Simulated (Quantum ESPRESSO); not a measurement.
**MnAu4 with and without spin polarisation**

Aim: the moments that MnAu4 holds when they start parallel.

Calculated with Quantum ESPRESSO 7.5; PBEsol; plane waves with GBRV 1.5 PBEsol potentials, no spin-orbit coupling.

### Step 1. The structure

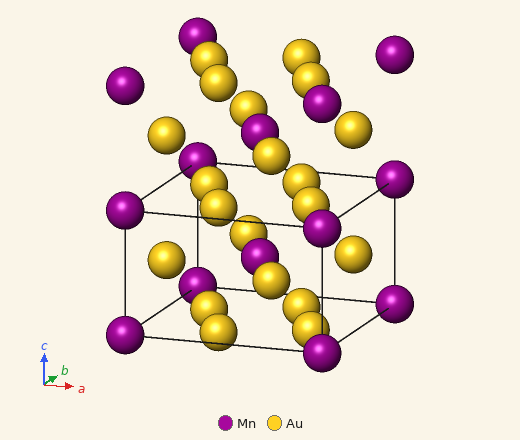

Start, viewed slightly off an axis; manganese purple, gold yellow. 1×1×2 cells are drawn. This picture shows the conventional cell, with its axes. Some periodic images of atoms are drawn too.

The cell comes from Materials Project 2023-11-01, a database of computed structures, and need not be the stable phase.

### Step 2. Start 1: ferro +

The signs are those of the starting moments on the seeded atoms, the atoms that are given a moment.

ASE passes magmoms on as starting_magnetization. pw.x reads values of 1 or more as Bohr magnetons; where all are smaller, it reads them as fractions of the valence charge.

The input, pw.py:

```python
from ase import Atoms
from ase.calculators.espresso import Espresso, EspressoProfile

atoms = Atoms(['Mn', 'Au', 'Au', 'Au', 'Au'],
    cell=[[-3.26527665, 3.26527665, 2.00105868],
         [3.26527665, -3.26527665, 2.00105868],
         [3.26527665, 3.26527665, -2.00105868]],
    scaled_positions=[[0.0, 0.0, 0.0],
         [0.60154496, 0.79538826, 0.39693323],
         [0.79538826, 0.39845504, 0.1938433],
         [0.20461174, 0.60154496, 0.8061567],
         [0.39845504, 0.20461174, 0.60306677]],
    pbc=True,
    magmoms=[3.5, 0.0, 0.0, 0.0, 0.0])
input_data = {
    'control': {'calculation': 'scf', 'prefix': 'pwscf', 'outdir': './tmp', 'disk_io': 'nowf'},
    'system': {'ecutwfc': 40.0, 'ecutrho': 280.0, 'nbnd': 41, 'occupations': 'smearing', 'smearing': 'fd', 'degauss': 0.00999582, 'nspin': 2},
    'electrons': {'conv_thr': 1e-08, 'electron_maxstep': 150, 'mixing_beta': 0.3},
}
atoms.calc = Espresso(
    profile=EspressoProfile(command='mpirun -n 4 pw.x -nk 4', pseudo_dir='pseudo'),
    pseudopotentials={'Mn': 'mn_pbesol_v1.5.uspp.F.UPF', 'Au': 'au_pbesol_v1.uspp.F.UPF'},
    input_data=input_data,
    kpts=(8, 8, 8),
    koffset=(0, 0, 0))
atoms.get_potential_energy()
energy = atoms.calc.results['free_energy']
print(f'free energy: {energy:.6f} eV')
print('site moments (muB):', atoms.get_magnetic_moments().round(3))
```

The input, espresso.pwi:

```
&CONTROL
   calculation      = 'scf'
   outdir           = './tmp'
   prefix           = 'pwscf'
   disk_io          = 'nowf'
   pseudo_dir       = 'pseudo'
/
&SYSTEM
   nbnd             = 41
   ecutwfc          = 40.0
   ecutrho          = 280.0
   occupations      = 'smearing'
   degauss          = 0.00999582
   smearing         = 'fd'
   nspin            = 2
   starting_magnetization(1) = 3.5
   starting_magnetization(2) = 0.0
   ntyp             = 2
   nat              = 5
   ibrav            = 0
/
&ELECTRONS
   electron_maxstep = 150
   conv_thr         = 1e-08
   mixing_beta      = 0.3
/
&IONS
/
&CELL
/
&FCP
/
&RISM
/
ATOMIC_SPECIES
Mn  54.938044 mn_pbesol_v1.5.uspp.F.UPF
Au  196.966569 au_pbesol_v1.uspp.F.UPF

K_POINTS automatic
8 8 8  0 0 0

CELL_PARAMETERS angstrom
-3.26527665000000 3.26527665000000 2.00105868000000
3.26527665000000 -3.26527665000000 2.00105868000000
3.26527665000000 3.26527665000000 -2.00105868000000

ATOMIC_POSITIONS angstrom
Mn  0.0000000000 0.0000000000 0.0000000000  
Au  1.9290488088 0.6631448063 2.0010586600  
Au  -0.6631447736 1.9290487761 2.0010586800  
Au  3.9284214236 1.3362278739 0.0000000000  
Au  1.3362278412 2.6021318437 0.0000000200
```

On the command line:

```bash
OMP_NUM_THREADS=1 python3 pw.py > pw.log
```

Output:

```text
free energy: -9117.193063 eV
site moments (muB): [4.018 0.026 0.026 0.026 0.026]

--- espresso.pwo ---
Program PWSCF v.7.5 starts

Warning: card &CELL ignored
Warning: card &FCP ignored
Warning: card &RISM ignored

     Message from routine setup:
     using ibrav=0 with symmetry is DISCOURAGED, use correct ibrav instead

     K-points division:     npool     =       4
     Subspace diagonalization in iterative solution of the eigenvalue problem:

     G-vector sticks info
     --------------------
     sticks:   dense  smooth     PW     G-vecs:    dense   smooth      PW
     Sum        1479     841    289                45561    19659    4013

     Using Slab Decomposition

     bravais-lattice index     =            0
     lattice parameter (alat)  =       9.5105  a.u.
     unit-cell volume          =     575.9123 (a.u.)^3
     number of atoms/cell      =            5
     number of atomic types    =            2
     number of electrons       =        59.00
     number of Kohn-Sham states=           41
     kinetic-energy cutoff     =      40.0000  Ry
     charge density cutoff     =     280.0000  Ry
     scf convergence threshold =      1.0E-08
     mixing beta               =       0.3000
     number of iterations used =            8  plain     mixing
     Exchange-correlation= SLA  PW   PSX  PSC
                           (   1   4  10   8   0   0   0)

     celldm(1)=   9.510468  celldm(2)=   0.000000  celldm(3)=   0.000000
     celldm(4)=   0.000000  celldm(5)=   0.000000  celldm(6)=   0.000000

     crystal axes: (cart. coord. in units of alat)
               a(1) = (  -0.648809   0.648809   0.397610 )
               a(2) = (   0.648809  -0.648809   0.397610 )
               a(3) = (   0.648809   0.648809  -0.397610 )

     reciprocal axes: (cart. coord. in units 2 pi/alat)
               b(1) = ( -0.000000  0.770643  1.257515 )
               b(2) = (  0.770643 -0.000000  1.257515 )
               b(3) = (  0.770643  0.770643  0.000000 )

     PseudoPot. # 1 for Mn read from file:
     mn_pbesol_v1.5.uspp.F.UPF
     Pseudo is Ultrasoft + core correction, Zval = 15.0
     Generated by new atomic code, or converted to UPF format
     Using radial grid of  859 points,  6 beta functions with:
                l(1) =   0
                l(2) =   0
                l(3) =   1
                l(4) =   1
                l(5) =   2
                l(6) =   2
     Q(r) pseudized with  8 coefficients,  rinner =    0.950   0.950   0.950
                                                       0.950   0.950

     PseudoPot. # 2 for Au read from file:
     au_pbesol_v1.uspp.F.UPF
     Pseudo is Ultrasoft + core correction, Zval = 11.0
     Generated by new atomic code, or converted to UPF format
     Using radial grid of  985 points,  7 beta functions with:
                l(1) =   0
                l(2) =   0
                l(3) =   1
                l(4) =   1
                l(5) =   2
                l(6) =   2
                l(7) =   3
     Q(r) pseudized with  6 coefficients,  rinner =    1.900   1.900   1.900
                                                       1.900   1.900   1.900
                                                       1.900

     atomic species   valence    mass     pseudopotential
     Mn               15.00    54.93804     Mn( 1.00)
     Au               11.00   196.96657     Au( 1.00)

     Starting magnetic structure
     atomic species   magnetization
     Mn              0.233
     Au              0.000

      8 Sym. Ops., with inversion, found

   Cartesian axes

     site n.     atom                  positions (alat units)
         1        Mn     tau(   1) = (   0.0000000   0.0000000   0.0000000  )
         2        Au     tau(   2) = (   0.3833012   0.1317666   0.3976096  )
         3        Au     tau(   3) = (  -0.1317666   0.3833012   0.3976096  )
         4        Au     tau(   4) = (   0.7805758   0.2655079   0.0000000  )
         5        Au     tau(   5) = (   0.2655079   0.5170426   0.0000000  )

     number of k points=    78  Fermi-Dirac smearing, width (Ry)=  0.0100
                       cart. coord. in units 2pi/alat
        k(    1) = (   0.0000000   0.0000000   0.0000000), wk =   0.0019531
        k(    2) = (   0.0963303   0.0963303   0.0000000), wk =   0.0078125
        k(    3) = (   0.1926607   0.1926607   0.0000000), wk =   0.0078125
        k(    4) = (   0.2889910   0.2889910   0.0000000), wk =   0.0078125
        k(    5) = (  -0.3853213  -0.3853213   0.0000000), wk =   0.0039062
        [... 73 further k-points ...]

     Dense  grid:    45561 G-vectors     FFT dimensions: (  54,  54,  54)

     Smooth grid:    19659 G-vectors     FFT dimensions: (  40,  40,  40)

     Check: negative core charge=   -0.000009
     Generating pointlists ...
     new r_m :   0.2342 (alat units)  2.2274 (a.u.) for type    1
     new r_m :   0.2335 (alat units)  2.2206 (a.u.) for type    2

     Initial potential from superposition of free atoms

     starting charge      58.4995, renormalised to      59.0000
     Starting wfcs are   49 randomized atomic wfcs

     Self-consistent Calculation

     iteration #  1     ecut=    40.00 Ry     beta= 0.30
     Davidson diagonalization with overlap
     ethr =  1.00E-02,  avg # of iterations =  3.3

     total energy              =    -669.34215259 Ry
     estimated scf accuracy    <       2.28662733 Ry

     total magnetization       =     3.22 Bohr mag/cell
     absolute magnetization    =     3.38 Bohr mag/cell

     iteration #  2     ecut=    40.00 Ry     beta= 0.30
     Davidson diagonalization with overlap
     ethr =  3.88E-03,  avg # of iterations =  2.1

     total energy              =    -669.25089789 Ry
     estimated scf accuracy    <       9.40821854 Ry

     total magnetization       =     1.52 Bohr mag/cell
     absolute magnetization    =     1.55 Bohr mag/cell

     iteration #  3     ecut=    40.00 Ry     beta= 0.30
     Davidson diagonalization with overlap
     ethr =  3.88E-03,  avg # of iterations =  2.0

     total energy              =    -670.08308069 Ry
     estimated scf accuracy    <       0.03853036 Ry

     total magnetization       =     3.88 Bohr mag/cell
     absolute magnetization    =     4.08 Bohr mag/cell

     [... further iterations left out ...]

     iteration # 13     ecut=    40.00 Ry     beta= 0.30
     Davidson diagonalization with overlap
     ethr =  1.19E-10,  avg # of iterations =  4.6

     negative rho (up, down):  0.000E+00 2.244E-04

     total energy              =    -670.10138899 Ry
     estimated scf accuracy    <       0.00000008 Ry

     total magnetization       =     4.16 Bohr mag/cell
     absolute magnetization    =     4.48 Bohr mag/cell

     iteration # 14     ecut=    40.00 Ry     beta= 0.30
     Davidson diagonalization with overlap
     ethr =  1.19E-10,  avg # of iterations =  2.0

     negative rho (up, down):  0.000E+00 2.241E-04

     total energy              =    -670.10138900 Ry
     estimated scf accuracy    <       0.00000002 Ry

     total magnetization       =     4.16 Bohr mag/cell
     absolute magnetization    =     4.48 Bohr mag/cell

     iteration # 15     ecut=    40.00 Ry     beta= 0.30
     Davidson diagonalization with overlap
     ethr =  3.38E-11,  avg # of iterations =  2.3

     negative rho (up, down):  0.000E+00 2.241E-04

     total energy              =    -670.10138901 Ry
     estimated scf accuracy    <       0.00000001 Ry

     total magnetization       =     4.16 Bohr mag/cell
     absolute magnetization    =     4.48 Bohr mag/cell

     iteration # 16     ecut=    40.00 Ry     beta= 0.30
     Davidson diagonalization with overlap
     ethr =  1.98E-11,  avg # of iterations =  1.2

     negative rho (up, down):  0.000E+00 2.241E-04

     Magnetic moment per site  (integrated on atomic sphere of radius R)
     atom   1 (R=0.234)  charge= 13.6693  magn=  4.0180
     atom   2 (R=0.233)  charge=  9.2721  magn=  0.0260
     atom   3 (R=0.233)  charge=  9.2721  magn=  0.0260
     atom   4 (R=0.233)  charge=  9.2721  magn=  0.0260
     atom   5 (R=0.233)  charge=  9.2721  magn=  0.0260

     End of self-consistent calculation

     Number of k-points >= 100: set verbosity='high' to print the bands.

     the Fermi energy is    14.8126 ev

!    total energy              =    -670.10138901 Ry
     estimated scf accuracy    <          8.9E-10 Ry
     smearing contrib. (-TS)   =      -0.00702020 Ry
     internal energy E=F+TS    =    -670.09436881 Ry

     The total energy is F=E-TS. E is the sum of the following terms:
     one-electron contribution =     -79.61586038 Ry
     hartree contribution      =     100.07363596 Ry
     xc contribution           =    -274.19536740 Ry
     ewald contribution        =    -416.35677699 Ry

     total magnetization       =     4.16 Bohr mag/cell
     absolute magnetization    =     4.48 Bohr mag/cell

     convergence has been achieved in  16 iterations

=------------------------------------------------------------------------------=
   JOB DONE.
=------------------------------------------------------------------------------=
```

Wall time 2.5 min (4 MPI ranks of Intel Xeon Platinum 8375C at 2.90GHz (Ice Lake), shared host); peak memory 0.99 GiB.

Spin moment in the atom's sphere by atom:

| atom | spin moment in the atom's sphere (μB) |
| --- | --- |
| Mn1 | 4.02 |
| Au2 | 0.03 |
| Au3 | 0.03 |
| Au4 | 0.03 |
| Au5 | 0.03 |

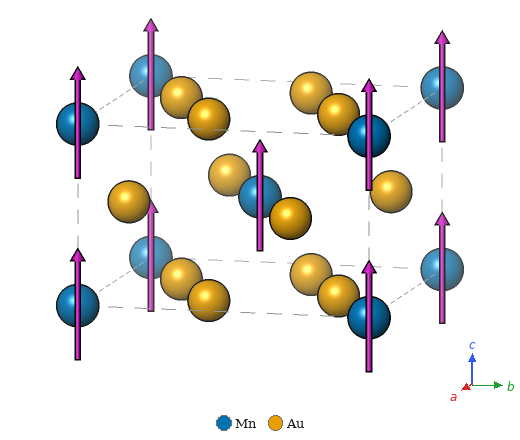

Spin moment in the atom's sphere as arrows, the longest 4.02 μB. Up and down stand for the sign. Arrows give size and sign along the axis of quantisation, drawn up and down the page. Some periodic images of atoms are drawn too.

Read from the output:

```
smearing term TS       : 0.09551 eV
magnetization          : 4.162 μB
absolute magnetization : 4.485 μB
final state            : ferromagnetic
```

[end of part 1 of 2]

[Logs and program files are shortened in this print: banners, set-up blocks, solver, clock and traceback lines can be left out without a mark of their own.]

[Logs are printed without paths, hosts, clocks, repeated set-up lines and the standing remarks that a program may print on its own settings, such as how far it seeks lower states.]

[Hosts, paths, dates, database ids (printed as entryN), source tags and the programs' standing remarks are cut or masked in the printed files.]

[Where a cell is said to come from a database of computed structures, the database is the Materials Project.]
